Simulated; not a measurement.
**C4H8N2: single points with varied inputs**

How do the results and run time of C4H8N2 respond when the settings are drawn wide?

The runs use an electronic-structure code, Gaussian basis; the settings change from run to run.

## (1) The relaxed structure

The geometry comes from an earlier relaxation with PBE0-D4 in a triple-zeta def2 set; it is a stationary point, not always the lowest conformer.

SMILES `C=C(N)C(=C)N`, 14 atoms, charge 0, spin multiplicity 1.

Atoms are counted from 1 here; the program's logs count them from 0.

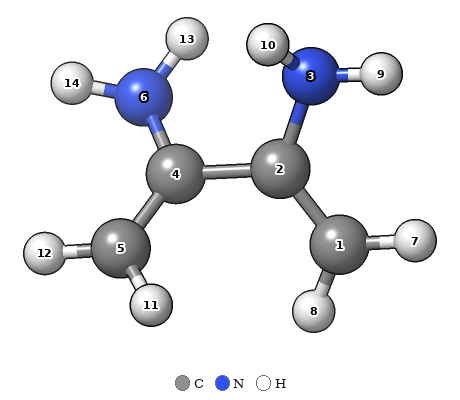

The geometry (carbon grey, nitrogen blue, hydrogen white); atoms are numbered from 1 in the order of the file.

## (2) B3LYP5/aug-pcseg-2

Options: relativity set to none.

Input file in.yaml:

```yaml
crystal:
  periodic: [false, false, false]
  atoms:
    - {symbol: C, position_ang: [0.707089, 0.452482, 1.652063]}
    - {symbol: C, position_ang: [0.389594, -0.240061, 0.556665]}
    - {symbol: N, position_ang: [0.761170, -1.571309, 0.342134]}
    - {symbol: C, position_ang: [-0.491535, 0.312359, -0.500824]}
    - {symbol: C, position_ang: [-0.314975, 1.552090, -0.974565]}
    - {symbol: N, position_ang: [-1.489139, -0.550283, -0.910448]}
    - {symbol: H, position_ang: [1.382059, 0.049429, 2.398964]}
    - {symbol: H, position_ang: [0.266377, 1.421996, 1.831378]}
    - {symbol: H, position_ang: [1.399669, -1.927695, 1.037216]}
    - {symbol: H, position_ang: [1.104726, -1.750902, -0.591446]}
    - {symbol: H, position_ang: [0.497426, 2.160567, -0.607360]}
    - {symbol: H, position_ang: [-0.972949, 1.970200, -1.727426]}
    - {symbol: H, position_ang: [-1.360371, -1.515929, -0.660284]}
    - {symbol: H, position_ang: [-1.892041, -0.391943, -1.817266]}
basis:
  gaussian: {orbitals: aug-pcseg-2}
hamiltonian: {xc: {name: B3LYP5}, pseudopotentials: {relativity: none}}
output: {forces: true}
```

The run is started by

```
$ dft run in.yaml --threads 4 --pin off --events-out ev --progress --plain --max-ram 10444MiB
```

Log:

```text
Functional definition: B3LYP5
  name "B3LYP5"
  cite "Stephens, Devlin, Chabalowski & Frisch, J. Phys. Chem. 98, 11623 (1994) doi:10.1021/j100096a001"
  cite "Becke, Phys. Rev. A 38, 3098 (1988) doi:10.1103/PhysRevA.38.3098"
  cite "Lee, Yang & Parr, Phys. Rev. B 37, 785 (1988) doi:10.1103/PhysRevB.37.785"
  cite "Vosko, Wilk & Nusair, Can. J. Phys. 58, 1200 (1980) doi:10.1139/p80-159"
  parameter a0 = 0.2
  parameter ax = 0.72
  parameter ac = 0.81
  exchange = (1 - a0 - ax)*slater_x + ax*b88_x + a0*exact_x
  correlation = (1 - ac)*vwn5_c + ac*lyp_c
1668 factors; their error is unknown
mean field evaluation 1: about -7238.7578 eV, gradient 9.0e1 eV
mean field evaluation 2: about -7220.9770 eV, gradient 1.2e2 eV
mean field evaluation 4: about -7255.6239 eV, gradient 1.4e1 eV
mean field evaluation 8: about -7256.0954 eV, gradient 1.8e-1 eV
mean field evaluation 16: about -7256.0724 eV, gradient 4.7e-4 eV
mean field -7256.07236285 eV, -266.6557409922 hartree, gradient 2.7e-5 eV, S^2 0.000000; 0 other end points of the search recorded, 0 dependent functions left out
the calculation of the forces begins
reference -7256.07271475 eV, -266.6557539243 hartree; 23, 23 occupied and 437, 437 virtual orbitals, 1668 factors
Total energy: -7256.07271475 eV, -266.6557539243 hartree
Atom 0 at     0.707089     0.452482     1.652063 Å, force     0.043869     0.086674     0.181208 eV/Å
Atom 1 at     0.389594    -0.240061     0.556665 Å, force    -0.042136     0.186471     0.075426 eV/Å
Atom 2 at     0.761170    -1.571309     0.342134 Å, force     0.157733    -0.252143    -0.008111 eV/Å
Atom 3 at    -0.491535     0.312359    -0.500824 Å, force     0.121648     0.158811     0.055674 eV/Å
Atom 4 at    -0.314975     1.552090    -0.974565 Å, force     0.014664     0.186006    -0.091846 eV/Å
Atom 5 at    -1.489139    -0.550283    -0.910448 Å, force    -0.199203    -0.173447    -0.127234 eV/Å
Atom 6 at     1.382059     0.049429     2.398964 Å, force    -0.042683     0.039270    -0.031154 eV/Å
Atom 7 at     0.266377     1.421996     1.831378 Å, force     0.055524    -0.067740     0.020158 eV/Å
Atom 8 at     1.399669    -1.927695     1.037216 Å, force     0.013287    -0.045482    -0.007656 eV/Å
Atom 9 at     1.104726    -1.750902    -0.591446 Å, force     0.011352    -0.058471    -0.000675 eV/Å
Atom 10 at     0.497426     2.160567    -0.607360 Å, force    -0.069925    -0.015459    -0.055621 eV/Å
Atom 11 at    -0.972949     1.970200    -1.727426 Å, force     0.045097    -0.006496     0.043157 eV/Å
Atom 12 at    -1.360371    -1.515929    -0.660284 Å, force    -0.065432    -0.007820    -0.040653 eV/Å
Atom 13 at    -1.892041    -0.391943    -1.817266 Å, force    -0.043796    -0.030173    -0.012673 eV/Å
Dipole moment:     0.186861    -0.381095    -0.218525 e Å
```

Wall time 13 s (4 threads of Arm Neoverse V2, shared host); peak memory 2.4 GiB.

Largest force 0.298 eV/Å, dipole 2.29 D.

## (3) HF/def2-SVP

This run has density fitting with def2-universal-jkfit.

in.yaml: that of step 2 with these lines changed.

```diff
@@ -18,4 +18,4 @@
 basis:
-  gaussian: {orbitals: aug-pcseg-2}
-hamiltonian: {xc: {name: B3LYP5}, pseudopotentials: {relativity: none}}
+  gaussian: {orbitals: def2-SVP, fitting: {mean_field: def2-universal-jkfit}}
+hamiltonian: {xc: {name: HF}}
 output: {forces: true}
```

The command is unchanged.

Log:

```text
Functional definition: HF
  name "HF"
  cite "Fock, Z. Phys. 61, 126 (1930) doi:10.1007/BF01340294"
  parent pbe
  exchange = exact_x
  correlation = 0
598 factors; integrals over basis functions are off by at most 2.2e-1 eV
mean field evaluation 1: about -7201.2162 eV, gradient 3.9e1 eV
mean field evaluation 2: about -7204.8340 eV, gradient 1.4e1 eV
mean field evaluation 4: about -7205.3159 eV, gradient 1.0e0 eV
mean field -7205.31937497 eV, -264.7906030891 hartree, gradient 1.1e-5 eV, S^2 0.000000; 0 other end points of the search recorded, 0 dependent functions left out
the calculation of the forces begins
reference -7205.31937497 eV, -264.7906030891 hartree; 23, 23 occupied and 101, 101 virtual orbitals, 598 factors
Total energy: -7205.31937497 eV, -264.7906030891 hartree
Atom 0 at     0.707089     0.452482     1.652063 Å, force    -0.077314    -0.168205    -0.254048 eV/Å
Atom 1 at     0.389594    -0.240061     0.556665 Å, force     0.256812     0.065638     0.634640 eV/Å
Atom 2 at     0.761170    -1.571309     0.342134 Å, force     0.426362    -0.226348    -0.057008 eV/Å
Atom 3 at    -0.491535     0.312359    -0.500824 Å, force    -0.184506     0.583178    -0.378333 eV/Å
Atom 4 at    -0.314975     1.552090    -0.974565 Å, force    -0.011680    -0.347087     0.085482 eV/Å
Atom 5 at    -1.489139    -0.550283    -0.910448 Å, force    -0.173957    -0.349392    -0.203558 eV/Å
Atom 6 at     1.382059     0.049429     2.398964 Å, force    -0.056033    -0.000060    -0.008131 eV/Å
Atom 7 at     0.266377     1.421996     1.831378 Å, force     0.083207    -0.016808     0.013186 eV/Å
Atom 8 at     1.399669    -1.927695     1.037216 Å, force    -0.224711     0.098710    -0.307998 eV/Å
Atom 9 at     1.104726    -1.750902    -0.591446 Å, force    -0.047431     0.053802     0.362160 eV/Å
Atom 10 at     0.497426     2.160567    -0.607360 Å, force    -0.041651     0.024012    -0.048258 eV/Å
Atom 11 at    -0.972949     1.970200    -1.727426 Å, force     0.015635    -0.017934     0.019662 eV/Å
Atom 12 at    -1.360371    -1.515929    -0.660284 Å, force    -0.108955     0.382594    -0.171374 eV/Å
Atom 13 at    -1.892041    -0.391943    -1.817266 Å, force     0.144222    -0.082101     0.313577 eV/Å
Dipole moment:     0.233802    -0.386886    -0.228331 e Å
```

Run time: 0.35 s. Hardware: 4 threads of Arm Neoverse V2, shared host.

Largest force 0.719 eV/Å, dipole 2.43 D.

## (4) B3LYP/6-31++G**

Options: unrestricted orbitals, coordinates scaled by 1.12, a point charge of -1.00 e beside it, D3(BJ) dispersion.

Input file in.yaml:

```yaml
crystal:
  periodic: [false, false, false]
  atoms:
    - {symbol: C, position_ang: [0.791940, 0.506779, 1.850310]}
    - {symbol: C, position_ang: [0.436345, -0.268868, 0.623464]}
    - {symbol: N, position_ang: [0.852511, -1.759866, 0.383190]}
    - {symbol: C, position_ang: [-0.550519, 0.349842, -0.560923]}
    - {symbol: C, position_ang: [-0.352772, 1.738341, -1.091513]}
    - {symbol: N, position_ang: [-1.667836, -0.616317, -1.019702]}
    - {symbol: H, position_ang: [1.547906, 0.055360, 2.686840]}
    - {symbol: H, position_ang: [0.298342, 1.592635, 2.051144]}
    - {symbol: H, position_ang: [1.567629, -2.159018, 1.161682]}
    - {symbol: H, position_ang: [1.237294, -1.961010, -0.662419]}
    - {symbol: H, position_ang: [0.557117, 2.419835, -0.680243]}
    - {symbol: H, position_ang: [-1.089703, 2.206624, -1.934717]}
    - {symbol: H, position_ang: [-1.523616, -1.697841, -0.739518]}
    - {symbol: H, position_ang: [-2.119086, -0.438976, -2.035338]}
basis:
  gaussian: {orbitals: "6-31++G**", point_charges: [{charge: -1.00, position_ang: [4.718, 0.734, -0.947]}]}
magnetization: {spin_polarized: true, initial_magnetization: 0}
hamiltonian: {xc: {name: B3LYP}, dispersion: d3bj}
output: {forces: true}
```

Launched as before.

Log:

```text
Functional definition: B3LYP
  name "B3LYP"
  cite "Stephens, Devlin, Chabalowski & Frisch, J. Phys. Chem. 98, 11623 (1994) doi:10.1021/j100096a001"
  cite "Becke, Phys. Rev. A 38, 3098 (1988) doi:10.1103/PhysRevA.38.3098"
  cite "Lee, Yang & Parr, Phys. Rev. B 37, 785 (1988) doi:10.1103/PhysRevB.37.785"
  cite "Vosko, Wilk & Nusair, Can. J. Phys. 58, 1200 (1980) doi:10.1139/p80-159"
  parameter a0 = 0.2
  parameter ax = 0.72
  parameter ac = 0.81
  exchange = (1 - a0 - ax)*slater_x + ax*b88_x + a0*exact_x
  correlation = (1 - ac)*vwn_rpa_c + ac*lyp_c
1492 factors; integrals over basis functions are off by at most 1.1e-3 eV
mean field evaluation 1: about -7240.1744 eV, gradient 5.4e1 eV
mean field evaluation 2: about -7222.5011 eV, gradient 7.9e1 eV
mean field evaluation 4: about -7253.5661 eV, gradient 8.4e0 eV
mean field evaluation 8: about -7254.0875 eV, gradient 6.3e-1 eV
mean field evaluation 16: about -7254.0895 eV, gradient 5.7e-4 eV
mean field -7254.08953909 eV, -266.5828735631 hartree, gradient 1.9e-5 eV, S^2 0.000000; 2 other end points of the search recorded, 0 dependent functions left out
the calculation of the forces begins
reference -7254.08994649 eV, -266.5828885349 hartree; 23, 23 occupied and 139, 139 virtual orbitals, 1492 factors
Total energy: -7254.56035400 eV, -266.6001756920 hartree
Atom 0 at     0.791940     0.506779     1.850310 Å, force    -0.871753    -1.572001    -2.202305 eV/Å
Atom 1 at     0.436345    -0.268868     0.623464 Å, force     0.524211     0.884219     1.610673 eV/Å
Atom 2 at     0.852511    -1.759866     0.383190 Å, force     1.320762     1.340449    -0.144726 eV/Å
Atom 3 at    -0.550519     0.349842    -0.560923 Å, force     0.484740     1.514050    -0.738618 eV/Å
Atom 4 at    -0.352772     1.738341    -1.091513 Å, force    -0.420422    -2.538202     1.094648 eV/Å
Atom 5 at    -1.667836    -0.616317    -1.019702 Å, force     1.242306    -0.144493    -0.667486 eV/Å
Atom 6 at     1.547906     0.055360     2.686840 Å, force    -1.943475     1.166382    -2.375335 eV/Å
Atom 7 at     0.298342     1.592635     2.051144 Å, force     1.265639    -2.939724    -0.658771 eV/Å
Atom 8 at     1.567629    -2.159018     1.161682 Å, force    -2.022247     1.662531    -2.598839 eV/Å
Atom 9 at     1.237294    -1.961010    -0.662419 Å, force    -0.828215     1.074300     3.387942 eV/Å
Atom 10 at     0.557117     2.419835    -0.680243 Å, force    -2.383052    -2.012124    -1.078892 eV/Å
Atom 11 at    -1.089703     2.206624    -1.934717 Å, force     1.880286    -1.357429     2.213940 eV/Å
Atom 12 at    -1.523616    -1.697841    -0.739518 Å, force    -0.082055     3.586865    -1.038143 eV/Å
Atom 13 at    -2.119086    -0.438976    -2.035338 Å, force     1.834017    -0.610425     3.193539 eV/Å
Dipole moment:     0.550939    -0.246322    -0.256133 e Å
```

Run time: 5.5 s. Hardware: 4 threads of Arm Neoverse V2, shared host; peak memory 0.54 GiB.

Largest force 3.735 eV/Å, dipole 3.15 D, ⟨S²⟩ 0.000.

## (5) B2GP-PLYP/def2-TZVPP

Set apart from the defaults: high accuracy.

Input file in.yaml:

```yaml
crystal:
  periodic: [false, false, false]
  atoms:
    - {symbol: C, position_ang: [0.707089, 0.452482, 1.652063]}
    - {symbol: C, position_ang: [0.389594, -0.240061, 0.556665]}
    - {symbol: N, position_ang: [0.761170, -1.571309, 0.342134]}
    - {symbol: C, position_ang: [-0.491535, 0.312359, -0.500824]}
    - {symbol: C, position_ang: [-0.314975, 1.552090, -0.974565]}
    - {symbol: N, position_ang: [-1.489139, -0.550283, -0.910448]}
    - {symbol: H, position_ang: [1.382059, 0.049429, 2.398964]}
    - {symbol: H, position_ang: [0.266377, 1.421996, 1.831378]}
    - {symbol: H, position_ang: [1.399669, -1.927695, 1.037216]}
    - {symbol: H, position_ang: [1.104726, -1.750902, -0.591446]}
    - {symbol: H, position_ang: [0.497426, 2.160567, -0.607360]}
    - {symbol: H, position_ang: [-0.972949, 1.970200, -1.727426]}
    - {symbol: H, position_ang: [-1.360371, -1.515929, -0.660284]}
    - {symbol: H, position_ang: [-1.892041, -0.391943, -1.817266]}
basis:
  gaussian: {orbitals: def2-TZVPP}
hamiltonian: {xc: {name: B2GP-PLYP}}
accuracy: high
output: {forces: true}
```

Launched as before.

Log:

```text
Functional definition: B2GP-PLYP
  name "B2GP-PLYP"
  cite "Karton, Tarnopolsky, Lamère, Schatz & Martin, J. Phys. Chem. A 112, 12868 (2008) doi:10.1021/jp801805p"
  cite "Becke, Phys. Rev. A 38, 3098 (1988) doi:10.1103/PhysRevA.38.3098"
  cite "Lee, Yang & Parr, Phys. Rev. B 37, 785 (1988) doi:10.1103/PhysRevB.37.785"
  parameter a = 0.65
  parameter c = 0.36
  exchange = (1 - a)*b88_x + a*exact_x
  correlation = (1 - c)*lyp_c + c*(mp2_os + mp2_ss)
5404 factors; integrals over basis functions are off by at most 4.6e-8 eV
mean field evaluation 1: about -7233.2125 eV, gradient 5.7e1 eV
mean field evaluation 2: about -7233.4280 eV, gradient 5.7e1 eV
mean field evaluation 4: about -7240.5081 eV, gradient 4.1e0 eV
mean field evaluation 8: about -7240.5547 eV, gradient 3.6e-1 eV
mean field evaluation 16: about -7240.5551 eV, gradient 3.2e-4 eV
mean field -7240.55506888 eV, -266.0854909567 hartree, gradient 5.3e-8 eV, S^2 0.000000; 0 other end points of the search recorded, 0 dependent functions left out
6 core orbitals not correlated: weight in the atoms' cores, before any rotation towards them, 1.000 or more for the frozen orbitals, at most 0.000 for the correlated occupied ones
reference -7240.55509134 eV, -266.0854917823 hartree; 17, 17 occupied and 275, 275 virtual orbitals, 5404 factors
second order -33.60884463 eV of doubles, -0.00000000 eV of singles
the calculation of the forces begins
Total energy: -7252.65427541 eV, -266.5301285957 hartree
Atom 0 at     0.707089     0.452482     1.652063 Å, force     0.063375     0.149410     0.247365 eV/Å
Atom 1 at     0.389594    -0.240061     0.556665 Å, force    -0.053909     0.121743    -0.026420 eV/Å
Atom 2 at     0.761170    -1.571309     0.342134 Å, force     0.142870    -0.254094    -0.048033 eV/Å
Atom 3 at    -0.491535     0.312359    -0.500824 Å, force     0.127400     0.045371     0.054540 eV/Å
Atom 4 at    -0.314975     1.552090    -0.974565 Å, force     0.035539     0.250816    -0.100836 eV/Å
Atom 5 at    -1.489139    -0.550283    -0.910448 Å, force    -0.203852    -0.205566    -0.092696 eV/Å
Atom 6 at     1.382059     0.049429     2.398964 Å, force    -0.103562     0.051628    -0.118927 eV/Å
Atom 7 at     0.266377     1.421996     1.831378 Å, force     0.072515    -0.152726    -0.029794 eV/Å
Atom 8 at     1.399669    -1.927695     1.037216 Å, force    -0.051626     0.040950    -0.094548 eV/Å
Atom 9 at     1.104726    -1.750902    -0.591446 Å, force    -0.023462     0.020428     0.132310 eV/Å
Atom 10 at     0.497426     2.160567    -0.607360 Å, force    -0.128132    -0.095521    -0.057751 eV/Å
Atom 11 at    -0.972949     1.970200    -1.727426 Å, force     0.091824    -0.071438     0.111677 eV/Å
Atom 12 at    -1.360371    -1.515929    -0.660284 Å, force    -0.024836     0.137229    -0.078892 eV/Å
Atom 13 at    -1.892041    -0.391943    -1.817266 Å, force     0.055856    -0.038231     0.102007 eV/Å
Dipole moment:     0.191762    -0.384367    -0.220103 e Å
```

Run time: 71 s. Hardware: 4 threads of Arm Neoverse V2, shared host; peak memory 2.9 GiB.

Largest force 0.304 eV/Å, dipole 2.32 D.

## (6) wB97X-V/cc-pVDZ

Options: charge +1, multiplicity 2, restricted open-shell orbitals, atoms shaken by 0.15 Å, the search for lower states set to light.

Input file in.yaml:

```yaml
crystal:
  periodic: [false, false, false]
  atoms:
    - {symbol: C, position_ang: [0.583296, 0.377309, 1.767424]}
    - {symbol: C, position_ang: [0.489246, -0.358384, 0.607758]}
    - {symbol: N, position_ang: [0.688256, -1.671678, 0.392903]}
    - {symbol: C, position_ang: [-0.403024, 0.188067, -0.498480]}
    - {symbol: C, position_ang: [-0.296775, 1.455229, -1.212529]}
    - {symbol: N, position_ang: [-1.801810, -0.752901, -0.945167]}
    - {symbol: H, position_ang: [1.467632, 0.286170, 2.623763]}
    - {symbol: H, position_ang: [0.201721, 1.478132, 1.766843]}
    - {symbol: H, position_ang: [1.213844, -1.776221, 0.873896]}
    - {symbol: H, position_ang: [0.735805, -1.953317, -0.609216]}
    - {symbol: H, position_ang: [0.233466, 2.017060, -0.467368]}
    - {symbol: H, position_ang: [-1.044714, 1.965212, -1.752533]}
    - {symbol: H, position_ang: [-1.391165, -1.662540, -0.469046]}
    - {symbol: H, position_ang: [-1.908389, -0.268476, -1.915447]}
basis:
  gaussian: {orbitals: cc-pVDZ}
total_charge: 1
magnetization: {spin_polarized: false, initial_magnetization: 1}
hamiltonian: {xc: {name: wB97X-V}}
scf: {lower_state_search: light}
output: {forces: true}
```

Same command.

Log:

```text
Functional definition: wB97X-V
  name "wB97X-V"
  cite "Mardirossian & Head-Gordon, Phys. Chem. Chem. Phys. 16, 9904 (2014) doi:10.1039/C3CP54374A"
  cite "Becke, J. Chem. Phys. 107, 8554 (1997) doi:10.1063/1.475007"
  cite "Vydrov & Van Voorhis, J. Chem. Phys. 133, 244103 (2010) doi:10.1063/1.3521275"
  parameter omega = 0.3/bohr
  parameter cx = 0.167
  parameter cx1 = 0.603
  parameter cx2 = 1.194
  parameter css0 = 0.556
  parameter css1 = -0.257
  parameter cos0 = 1.219
  parameter cos1 = -1.850
  parameter b = 6.0
  parameter c = 0.01
  exchange = spin_sum(e_x_unif_sr(omega)*poly(b97_u_x, 1 - cx, cx1, cx2)) + cx*exact_x_sr(omega) + exact_x_lr(omega)
  correlation = spin_sum(e_c_pw_same_spin*poly(b97_u_same, css0, css1))
      + integral(e_c_pw_opposite_spin*poly(b97_u_opposite, cos0, cos1)) + vv10(b, c)
1145 factors; integrals over basis functions are off by at most 1.3e-3 eV
376 factors; integrals over basis functions are off by at most 6.6e-6 eV
mean field evaluation 1: about -7231.0868 eV, gradient 5.8e1 eV
mean field evaluation 2: about -7231.3343 eV, gradient 5.8e1 eV
mean field evaluation 4: about -7237.4660 eV, gradient 2.1e1 eV
mean field evaluation 8: about -7238.6943 eV, gradient 1.1e0 eV
mean field evaluation 16: about -7238.7278 eV, gradient 1.3e-1 eV
mean field evaluation 32: about -7238.7280 eV, gradient 7.5e-5 eV
mean field -7238.72795314 eV, -266.0183456920 hartree, gradient 3.6e-5 eV, S^2 0.750000; 4 other end points of the search recorded, 0 dependent functions left out
the calculation of the forces begins
reference -7238.72795150 eV, -266.0183456316 hartree; 23, 22 occupied and 101, 102 virtual orbitals, 1145 factors
Total energy: -7238.72795150 eV, -266.0183456316 hartree
Atom 0 at     0.583296     0.377309     1.767424 Å, force     3.040330     2.464596     0.758339 eV/Å
Atom 1 at     0.489246    -0.358384     0.607758 Å, force    -3.664182     3.364203    -1.210685 eV/Å
Atom 2 at     0.688256    -1.671678     0.392903 Å, force   -26.531533     5.560633   -25.209424 eV/Å
Atom 3 at    -0.403024     0.188067    -0.498480 Å, force    -5.370695    -1.220962    -2.312103 eV/Å
Atom 4 at    -0.296775     1.455229    -1.212529 Å, force     0.253850    -2.898976     4.551313 eV/Å
Atom 5 at    -1.801810    -0.752901    -0.945167 Å, force     7.308661     3.839951     2.007794 eV/Å
Atom 6 at     1.467632     0.286170     2.623763 Å, force    -2.794855    -0.648290    -2.026939 eV/Å
Atom 7 at     0.201721     1.478132     1.766843 Å, force     0.478116    -2.013404    -0.179006 eV/Å
Atom 8 at     1.213844    -1.776221     0.873896 Å, force    28.321360    -8.792073    24.771250 eV/Å
Atom 9 at     0.735805    -1.953317    -0.609216 Å, force     0.728739     0.014527     1.464196 eV/Å
Atom 10 at     0.233466     2.017060    -0.467368 Å, force     1.311052     1.456341    -0.300977 eV/Å
Atom 11 at    -1.044714     1.965212    -1.752533 Å, force    -1.006040     0.240254    -1.570694 eV/Å
Atom 12 at    -1.391165    -1.662540    -0.469046 Å, force    -1.875747     1.284694    -2.269037 eV/Å
Atom 13 at    -1.908389    -0.268476    -1.915447 Å, force    -0.199057    -2.651496     1.525973 eV/Å
Dipole moment:     0.105945     0.227631    -0.540762 e Å
```

Wall time 23 s (4 threads of Arm Neoverse V2, shared host); peak memory 0.62 GiB.

Largest force 38.640 eV/Å.

[end of part 1 of 2]
